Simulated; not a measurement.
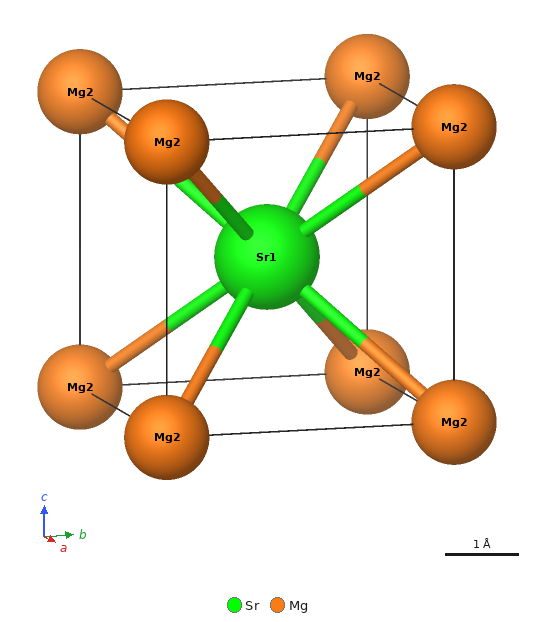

Fig. 1: The structure as given in the input (ball-and-stick view of the cell of the calculation, seen slightly off an axis; atoms are numbered from 1 in the order of the input). Near neighbours in the crystal (not all of them lie inside the picture): Sr has 8 Mg at 3.58 Å; Mg has 8 Sr at 3.58 Å.

# Elastic-constant calculation of SrMg

The run: elastic-constant calculation of SrMg (Pm-3m, 2 atoms in the cell). Method and program: DFT, PBEsol, PAW with the program's default frozen-core files, scalar-relativistic; elastic constants from stresses of strained cells, no spin polarisation.

The structure derives from an entry of the Crystallography Open Database. It belongs to a series of runs on one base structure; here: ions clamped, PAW files. Figures and captions count atoms from 1; the log counts them from 0 in places.

Input:
```yaml
crystal:
  lattice:
    - [4.13178238222, 0.0, 0.0]
    - [0.0, 4.13178238222, 0.0]
    - [0.0, 0.0, 4.13178238222]
  atoms:
    - { symbol: Sr, position: [0.5, 0.5, 0.5] }
    - { symbol: Mg, position: [0.0, 0.0, 0.0] }
kpoints:
  mp_grid: { grid: [12, 12, 12] }
scf:
  occupations: { method: fermi_dirac, width: 0.1 }
hamiltonian:
  xc: pbesol
  pseudopotentials: { kind: paw }
elastic:
  mode: clamped_ion
  stencil: two_point
  amplitude: 0.005
```

Hardware: 1 thread of Arm Neoverse V2, 24 GiB of memory available, shared host.

Run as:
```bash
dft run input.yaml --threads 1 --pin off --max-ram 2560MiB --backend cpu --events-out ev --progress --plain --runs-dir out
```

Log:
```
Engine: dft, aarch64-unknown-linux-gnu
Pseudopotentials: kind: paw
Pseudopotential: Sr, paw, valence charge 10, recommended cutoff 420 eV (normal), Sr.paw
Pseudopotential: Mg, paw, valence charge 10, recommended cutoff 420 eV (normal), Mg.paw
Functional definition: PBEsol
  exchange = pbesol_x
  correlation = pbesol_c
Crystal: 2 atoms, lattice volume = 70.536 Å³
Basis set: ecut = 420 eV, 1357 PW (Γ)
Bands: 14, of which v1, the nominal top of the filled ones, is band 10 counted from 1 (9 counted from 0)
Symmetry: 48 space group operations
Space group: Pm-3m (ITA 221), of the structure as read, at distance tolerance 4.1e-5 Å
k-points: 84 of 1728
Non-local potential: Sr, projectors of the file, l = 0: 3, l = 1: 2, l = 2: 2
Non-local potential: Mg, projectors of the file, l = 0: 3, l = 1: 2, l = 2: 1
PAW form: soft (Blöchl's): semilocal exchange-correlation on the pseudo side does not see the compensation charge
PAW frozen core: Sr, regenerated for the run's functional, and the local potential with it (the file was generated under x = pbe(κ = 0.804, μ = 0.2195149727645171), c = pbe(β = 0.06672455060314922))
PAW frozen core: Mg, regenerated for the run's functional, and the local potential with it (the file was generated under x = pbe(κ = 0.804, μ = 0.2195149727645171), c = pbe(β = 0.06672455060314922))
PAW one-centre angular grid: Sr, 110 points (default); XC on 64 Gauss nodes
PAW one-centre angular grid: Mg, 110 points (default); XC on 64 Gauss nodes
Initial density: superposition of atomic densities (neutral atoms: chi_scale 0, normalization atom), corrected by the library's trained network
Initial wavefunctions: pseudopotential atomic-orbital guess
Functional: x = pbesol(κ = 0.804, μ = 0.12345679012345678), c = pbesol(β = 0.046)
SCF iter   1: F=—  HF=-5404.419761 eV  |F-HF|=—  |Δ(HF+E_count)|=         —  Δρ=1.57e-3  dr2=1.32e-3  ethr=1.77e-3  ⟨swp⟩=7.1  Hψ=7569  notcnv=0
preconditioner: auto → Kerker (q_TF=auto, 2.211 Å⁻¹)  [metal: Δε(μ)=0.006 eV  Ē_g=3.884 eV  σ=0.100 eV  W_gap=0.02  n_scr=18 (ndim 8)  ℏωp=8.8 eV  f_vac=0.000  D(μ)=1.84/eV (n_scr^D=18)]
SCF iter   2: F=—  HF=-5404.419561 eV  |F-HF|=—  |Δ(HF+E_count)|=   2.00e-4  Δρ=7.87e-4  dr2=4.95e-4  ethr=6.61e-6  ⟨swp⟩=2.9  Hψ=3002  notcnv=0
SCF iter   3: F=—  HF=-5404.419445 eV  |F-HF|=—  |Δ(HF+E_count)|=   1.16e-4  Δρ=2.29e-4  dr2=6.32e-5  ethr=2.48e-6  ⟨swp⟩=2.1  Hψ=1914  notcnv=0
SCF iter   4: F=—  HF=-5404.419430 eV  |F-HF|=—  |Δ(HF+E_count)|=   1.52e-5  Δρ=1.49e-4  dr2=5.87e-6  ethr=3.16e-7  ⟨swp⟩=2.0  Hψ=2026  notcnv=0
SCF iter   5: F=—  HF=-5404.419423 eV  |F-HF|=—  |Δ(HF+E_count)|=   6.45e-6  Δρ=4.42e-5  dr2=1.02e-6  ethr=2.94e-8  ⟨swp⟩=2.0  Hψ=1550  notcnv=0
SCF iter   6: F=—  HF=-5404.419423 eV  |F-HF|=—  |Δ(HF+E_count)|=   6.96e-7  Δρ=6.04e-6  dr2=1.76e-8  ethr=5.09e-9  ⟨swp⟩=2.0  Hψ=1956  notcnv=0
SCF iter   7: F=—  HF=-5404.419423 eV  |F-HF|=—  |Δ(HF+E_count)|=   2.70e-9  Δρ=1.04e-6  dr2=1.01e-9  ethr=8.81e-11  ⟨swp⟩=2.4  Hψ=1683  notcnv=0
SCF iter   8: F=—  HF=-5404.419423 eV  |F-HF|=—  |Δ(HF+E_count)|=  1.77e-10  Δρ=2.91e-7  dr2=8.46e-11  ethr=5.07e-12  ⟨swp⟩=2.7  Hψ=1879  notcnv=0
SCF iter   9: F=—  HF=-5404.419423 eV  |F-HF|=—  |Δ(HF+E_count)|=  2.73e-12  Δρ=5.14e-8  dr2=1.58e-12  ethr=4.23e-13 (applied; sched 1.00e-12)  ⟨swp⟩=2.1  Hψ=1536  notcnv=0
SCF iter  10: F=-5404.419423 eV  HF=-5404.419423 eV  |F-HF|=9.09e-13  |Δ(HF+E_count)|=  9.09e-13  Δρ=8.20e-9  dr2=3.51e-14  ethr=1.00e-12  ⟨swp⟩=4.0  Hψ=5394  notcnv=0
SCF 1 converged in 10 iterations: F = -5404.419423 eV  dr2 = 3.51e-14
  greatest PAW one-centre occupation: 1.000 electrons in one spin orbital (limit 2), on the Mg atom at site 1 (counted from 0), in its partial waves of l = 0
Crystal: 2 atoms, lattice volume = 70.184 Å³
Symmetry: 16 space group operations
k-points: 196 of 1728
Initial density: handed on by an earlier stage of this run
Initial wavefunctions: those handed on with the density
iter 1 solved again at ethr=4.37e-7 eV; its pass at ethr=3.10e-3 eV (dr2=8.74e-5 eV) is discarded
SCF iter   1: F=—  HF=-5404.419268 eV  |F-HF|=—  |Δ(HF+E_count)|=         —  Δρ=1.19e-4  dr2=1.73e-5  ethr=4.37e-7  ⟨swp⟩=3.2  Hψ=19385  notcnv=0
preconditioner: auto → Kerker (q_TF=auto, 2.213 Å⁻¹)  [metal: Δε(μ)=0.006 eV  Ē_g=3.897 eV  σ=0.100 eV  W_gap=0.01  n_scr=18 (ndim 8)  ℏωp=8.9 eV  f_vac=0.000  D(μ)=1.83/eV (n_scr^D=18)]
SCF iter   2: F=—  HF=-5404.419266 eV  |F-HF|=—  |Δ(HF+E_count)|=   1.17e-6  Δρ=7.69e-5  dr2=8.02e-6  ethr=8.63e-8  ⟨swp⟩=1.0  Hψ=2744  notcnv=0
SCF iter   3: F=—  HF=-5404.419262 eV  |F-HF|=—  |Δ(HF+E_count)|=   4.05e-6  Δρ=1.16e-5  dr2=1.47e-7  ethr=4.01e-8  ⟨swp⟩=2.0  Hψ=3172  notcnv=0
SCF iter   4: F=—  HF=-5404.419264 eV  |F-HF|=—  |Δ(HF+E_count)|=   1.74e-6  Δρ=5.28e-6  dr2=2.85e-8  ethr=7.33e-10  ⟨swp⟩=2.0  Hψ=4742  notcnv=0
SCF iter   5: F=—  HF=-5404.419264 eV  |F-HF|=—  |Δ(HF+E_count)|=   5.58e-9  Δρ=1.26e-6  dr2=1.13e-9  ethr=1.43e-10  ⟨swp⟩=2.1  Hψ=3365  notcnv=0
SCF iter   6: F=—  HF=-5404.419264 eV  |F-HF|=—  |Δ(HF+E_count)|=  1.54e-10  Δρ=2.49e-7  dr2=7.40e-11  ethr=5.67e-12  ⟨swp⟩=2.1  Hψ=4726  notcnv=0
SCF iter   7: F=—  HF=-5404.419264 eV  |F-HF|=—  |Δ(HF+E_count)|=  1.09e-11  Δρ=7.47e-8  dr2=4.60e-12  ethr=3.70e-13 (applied; sched 1.00e-12)  ⟨swp⟩=2.0  Hψ=3234  notcnv=0
SCF iter   8: F=—  HF=-5404.419264 eV  |F-HF|=—  |Δ(HF+E_count)|=    0.00e0  Δρ=1.87e-8  dr2=1.93e-13  ethr=2.30e-14 (applied; sched 1.00e-12)  ⟨swp⟩=2.7  Hψ=4881  notcnv=0
SCF iter   9: F=-5404.419264 eV  HF=-5404.419264 eV  |F-HF|=0.00e0  |Δ(HF+E_count)|=    0.00e0  Δρ=5.23e-9  dr2=1.11e-14  ethr=1.00e-12  ⟨swp⟩=4.8  Hψ=9334  notcnv=0
SCF 2 converged in 9 iterations: F = -5404.419264 eV  dr2 = 1.11e-14
Crystal: 2 atoms, lattice volume = 70.889 Å³
iter 1 solved again at ethr=3.30e-11 eV; its pass at ethr=3.10e-3 eV (dr2=6.59e-9 eV) is discarded
SCF iter   1: F=—  HF=-5404.419283 eV  |F-HF|=—  |Δ(HF+E_count)|=         —  Δρ=1.35e-5  dr2=5.87e-9  ethr=3.30e-11  ⟨swp⟩=4.0  Hψ=20076  notcnv=0
preconditioner: auto → Kerker (q_TF=auto, 2.210 Å⁻¹)  [metal: Δε(μ)=0.008 eV  Ē_g=3.879 eV  σ=0.100 eV  W_gap=0.02  n_scr=18 (ndim 8)  ℏωp=8.8 eV  f_vac=0.000  D(μ)=1.85/eV (n_scr^D=18)]
SCF iter   2: F=—  HF=-5404.419283 eV  |F-HF|=—  |Δ(HF+E_count)|=   2.77e-7  Δρ=6.85e-6  dr2=1.98e-9  ethr=2.94e-11  ⟨swp⟩=1.0  Hψ=2744  notcnv=0
SCF iter   3: F=—  HF=-5404.419283 eV  |F-HF|=—  |Δ(HF+E_count)|=   9.48e-8  Δρ=4.32e-7  dr2=6.19e-11  ethr=9.88e-12  ⟨swp⟩=2.0  Hψ=3559  notcnv=0
SCF iter   4: F=—  HF=-5404.419283 eV  |F-HF|=—  |Δ(HF+E_count)|=  2.33e-10  Δρ=5.49e-8  dr2=2.20e-12  ethr=3.09e-13 (applied; sched 1.00e-12)  ⟨swp⟩=2.6  Hψ=3868  notcnv=0
SCF iter   5: F=—  HF=-5404.419283 eV  |F-HF|=—  |Δ(HF+E_count)|=  1.82e-12  Δρ=2.09e-8  dr2=4.19e-13  ethr=1.10e-14 (applied; sched 1.00e-12)  ⟨swp⟩=2.1  Hψ=3757  notcnv=0
SCF iter   6: F=-5404.419283 eV  HF=-5404.419283 eV  |F-HF|=0.00e0  |Δ(HF+E_count)|=  1.82e-12  Δρ=4.95e-9  dr2=2.93e-14  ethr=1.00e-12  ⟨swp⟩=5.0  Hψ=10047  notcnv=0
SCF 3 converged in 6 iterations: F = -5404.419283 eV  dr2 = 2.93e-14
Symmetry: 8 space group operations
k-points: 301 of 1728
iter 1 solved again at ethr=2.60e-7 eV; its pass at ethr=3.10e-3 eV (dr2=5.19e-5 eV) is discarded
SCF iter   1: F=—  HF=-5404.419310 eV  |F-HF|=—  |Δ(HF+E_count)|=         —  Δρ=5.84e-5  dr2=2.33e-6  ethr=2.60e-7  ⟨swp⟩=3.0  Hψ=29630  notcnv=0
preconditioner: auto → Kerker (q_TF=auto, 2.211 Å⁻¹)  [metal: Δε(μ)=0.004 eV  Ē_g=3.888 eV  σ=0.100 eV  W_gap=0.01  n_scr=18 (ndim 8)  ℏωp=8.8 eV  f_vac=0.000  D(μ)=1.84/eV (n_scr^D=18)]
SCF iter   2: F=—  HF=-5404.419309 eV  |F-HF|=—  |Δ(HF+E_count)|=   1.35e-6  Δρ=3.94e-5  dr2=1.12e-6  ethr=1.17e-8  ⟨swp⟩=2.0  Hψ=5058  notcnv=0
SCF iter   3: F=—  HF=-5404.419309 eV  |F-HF|=—  |Δ(HF+E_count)|=   7.85e-8  Δρ=5.30e-6  dr2=9.86e-9  ethr=5.62e-9  ⟨swp⟩=1.4  Hψ=4510  notcnv=0
SCF iter   4: F=—  HF=-5404.419309 eV  |F-HF|=—  |Δ(HF+E_count)|=   5.69e-9  Δρ=1.55e-6  dr2=1.56e-9  ethr=4.93e-11  ⟨swp⟩=2.2  Hψ=7456  notcnv=0
SCF iter   5: F=—  HF=-5404.419309 eV  |F-HF|=—  |Δ(HF+E_count)|=  4.27e-11  Δρ=4.12e-7  dr2=4.51e-11  ethr=7.81e-12  ⟨swp⟩=2.4  Hψ=7023  notcnv=0
SCF iter   6: F=—  HF=-5404.419309 eV  |F-HF|=—  |Δ(HF+E_count)|=  6.37e-12  Δρ=1.55e-7  dr2=5.66e-12  ethr=2.26e-13 (applied; sched 1.00e-12)  ⟨swp⟩=2.1  Hψ=6737  notcnv=0
SCF iter   7: F=—  HF=-5404.419309 eV  |F-HF|=—  |Δ(HF+E_count)|=  4.55e-12  Δρ=2.58e-8  dr2=4.54e-13  ethr=2.83e-14 (applied; sched 1.00e-12)  ⟨swp⟩=2.0  Hψ=7308  notcnv=0
SCF iter   8: F=-5404.419309 eV  HF=-5404.419309 eV  |F-HF|=1.82e-12  |Δ(HF+E_count)|=  1.82e-12  Δρ=5.24e-9  dr2=2.32e-14  ethr=1.00e-12  ⟨swp⟩=5.0  Hψ=15100  notcnv=0
SCF 4 converged in 8 iterations: F = -5404.419309 eV  dr2 = 2.32e-14
iter 1 solved again at ethr=1.79e-11 eV; its pass at ethr=3.10e-3 eV (dr2=3.58e-9 eV) is discarded
SCF iter   1: F=—  HF=-5404.419309 eV  |F-HF|=—  |Δ(HF+E_count)|=         —  Δρ=5.71e-6  dr2=3.77e-9  ethr=1.79e-11  ⟨swp⟩=3.3  Hψ=30141  notcnv=0
SCF iter   2: F=—  HF=-5404.419309 eV  |F-HF|=—  |Δ(HF+E_count)|=   3.99e-8  Δρ=2.96e-6  dr2=1.75e-9  ethr=1.79e-11  ⟨swp⟩=1.0  Hψ=4214  notcnv=0
SCF iter   3: F=—  HF=-5404.419309 eV  |F-HF|=—  |Δ(HF+E_count)|=   1.33e-8  Δρ=6.16e-7  dr2=3.87e-11  ethr=8.76e-12  ⟨swp⟩=2.0  Hψ=4786  notcnv=0
SCF iter   4: F=—  HF=-5404.419309 eV  |F-HF|=—  |Δ(HF+E_count)|=  6.29e-10  Δρ=2.50e-8  dr2=4.26e-13  ethr=1.94e-13 (applied; sched 1.00e-12)  ⟨swp⟩=2.0  Hψ=5235  notcnv=0
SCF iter   5: F=-5404.419309 eV  HF=-5404.419309 eV  |F-HF|=1.82e-12  |Δ(HF+E_count)|=    0.00e0  Δρ=9.37e-9  dr2=8.86e-14  ethr=1.00e-12  ⟨swp⟩=5.0  Hψ=16283  notcnv=0
SCF 5 converged in 5 iterations: F = -5404.419309 eV  dr2 = 8.86e-14
SCF converged after 10 iterations
Free energy (F): -5404.419423 eV
Harris-Foulkes:  -5404.419423 eV  (|F-HF|=9.09e-13)
Internal energy: -5404.360104 eV  (E = F + TS)
E sigma→0 (E₀):  -5404.389763 eV
Entropy (-TS):   -0.059319 eV (-29.659 meV/atom)
Fermi energy:    5.625683 eV
--- Per-component energies (eV) ---
  E_band       = -479.593089
  E_kinetic    = 317.814931
  E_local      = -2427.731498  (includes V_loc(G=0)·N_el)
  E_nonlocal   = 300.489714
  E_hartree    = 797.349615
  E_xc         = -198.086954
  E_vxc        = -195.739827  (∫ρ·V_xc dr)
  E_paw        = -2926.082448  (= ΣΔE_a)
  E_vpaw       = -69.125634  (= ΣTr[D̂ρ^β])
  E_aug_tail   = -0.000006  (compensation charges beyond the density's cutoff)
  E_ewald      = -1268.306669
  E_core_change = 0.193210  (= ΣΔE_core)
  E_smearing   = -0.059319  (= −TS)
  E_closure    = -0.000000  (closes the sum)
  Σ components = -5404.419423   (vs F -5404.419423, Δ=0.00e0)
--- Forces (eV/Å), atoms counted from 1 ---
  atom   1  Sr     0.00000000    -0.00000000    -0.00000000
  atom   2  Mg    -0.00000000     0.00000000    -0.00000000
  max |Σ_I F_I| component: 2.14e-30 eV/Å
--- Stress (GPa, compression-positive) ---
        0.003637       0.000000       0.000000
       -0.000000       0.003637      -0.000000
        0.000000      -0.000000       0.003637
  P = ⅓ Tr σ = 0.0036 GPa (0.036 kbar)
--- Band table (eV; the first three rows and the last of 84) ---
  k-point 0: bands = ["-70.0088", "-36.9514", "-36.9514", "-36.9514", "-30.1492", "-12.1233", "-12.1233", "-12.1233", "0.7727", "6.4622", "6.4622", "9.4172", "9.4172", "9.4172"]
  k-point 1: bands = ["-70.0088", "-36.9515", "-36.9514", "-36.9514", "-30.1487", "-12.1347", "-12.1223", "-12.1223", "0.8469", "6.3746", "6.5050", "9.1803", "9.1803", "9.2794"]
  k-point 2: bands = ["-70.0088", "-36.9516", "-36.9514", "-36.9514", "-30.1472", "-12.1657", "-12.1195", "-12.1195", "1.0658", "6.0455", "6.6297", "8.7800", "8.7800", "9.1800"]
  k-point 83: bands = ["-70.0088", "-36.9520", "-36.9520", "-36.9520", "-30.1259", "-12.2444", "-12.2444", "-12.2444", "5.0752", "5.0752", "5.0752", "6.3087", "8.8124", "8.8124"]
--- Elastic constants: 2 strain directions × 2 members + reference (group order 48) ---
  dense FFT box of the reference and of every strained cell: 30×30×30
  strains applied: 11, 23; error gains: componentwise 1.00 (the most a stress slope's error grows in a printed constant), spectral 1.73 (1 for all six strains in a standard setting)
  C = ∂σ_k/∂η_j (tension-positive GPa; Voigt order 11 22 33 23 13 12):
        27.217     17.829     17.829     -0.000     -0.000     -0.000
        17.829     27.217     17.829     -0.000     -0.000     -0.000
        17.829     17.829     27.217     -0.000     -0.000     -0.000
        -0.000     -0.000     -0.000     20.737      0.000      0.000
         0.000      0.000     -0.000      0.000     20.737      0.000
         0.000     -0.000      0.000      0.000      0.000     20.737
  reference stress σ⁰ (GPa):     -0.004     -0.004     -0.004      0.000     -0.000      0.000
  C* (energy form; C + prestress term) asymmetry max|C*_kj − C*_jk| = 3.553e-15 GPa — a small one proves nothing (zero by symmetry where the batch's group is 432, −43m or m−3m); a large one is finite-difference/SCF noise where every solve meets its electron count
  moduli (Voigt/Reuss/Hill, GPa): K = 20.96/20.96/20.96   G = 14.32/8.76/11.54   E = 29.25   ν = 0.267
  mechanically stable: yes (min eigenvalue of sym C = 9.39 GPa)
  strain η (Voigt 11):  stress-route row diagonal C_11 = 27.22 GPa, energy-path curvature d²(F+E_count+ΔE)/dδ²/Ω₀ = 27.21 GPa
         δ    σ_11 (GPa)             F (eV)   n_scf  n_hpsi   n_pw
    -5.000e-3      -0.1415       -5404.4192640       9   58723   1406
     5.000e-3       0.1306       -5404.4192826       6   47193   1410
  strain η (Voigt 23):  stress-route row diagonal C_44 = 20.74 GPa, energy-path curvature d²(F+E_count+ΔE)/dδ²/Ω₀ = 20.74 GPa
         δ    σ_23 (GPa)             F (eV)   n_scf  n_hpsi   n_pw
    -5.000e-3      -0.1037       -5404.4193091       8   87654   1406
     5.000e-3       0.1037       -5404.4193091       5   65485   1406
```

File elastic.tsv:
```
# convention: tension-positive GPa; Voigt order 11 22 33 23 13 12; engineering shear strains; stresses and constants hold the Pulay correction, whose part of sigma0, of c and of each member's stress the lines and columns named pulay_correction_..._gpa give (of
# sigma0_gpa = -3.6365324441e-3 -3.6365324441e-3 -3.6365324441e-3 1.1580555915e-17 -0.0000000000e0 1.1580555915e-17
# pulay_correction_sigma0_gpa = -2.8766014227e-3 -2.8766014227e-3 -2.8766014227e-3 -0.0000000000e0 -0.0000000000e0 -1.4136420795e-21
# c_energy_asymmetry_gpa = 3.5527136788e-15
# group_order = 48
# error_gain_componentwise = 1.0000000000e0	error_gain_spectral = 1.7320508076e0
# k_voigt_gpa = 2.0958364336e1	k_reuss_gpa = 2.0958364336e1	k_hill_gpa = 2.0958364336e1
# g_voigt_gpa = 1.4319447286e1	g_reuss_gpa = 8.7600717866e0	g_hill_gpa = 1.1539759536e1
# youngs_gpa = 2.9250751537e1	poisson = 2.6738999390e-1
# min_eigenvalue_gpa = 9.3874731707e0	stable = true
# k	c_k1_gpa	c_k2_gpa	c_k3_gpa	c_k4_gpa	c_k5_gpa	c_k6_gpa	c_energy_k1_gpa	c_energy_k2_gpa	c_energy_k3_gpa	c_energy_k4_gpa	c_energy_k5_gpa	c_energy_k6_gpa	pulay_correction_c_k1_gpa	pulay_correction_c_k2_gpa	pulay_correction_c_k3_gpa	pulay_correction_c_k4_gpa	pu
```

Results in brief:

| quantity | value |
| --- | --- |
| outcome | converged |
| space group (tolerance 0.01 Å) | Pm-3m (221) |
| electrons treated | 20 |
| free energy | −5404.4194 eV |
| Fermi energy | 5.626 eV |
| pressure | 0.00 GPa |
| largest force (length of the vector) | under 0.001 eV/Å |
| wall time | 46 s |
| peak memory | 0.52 GiB |
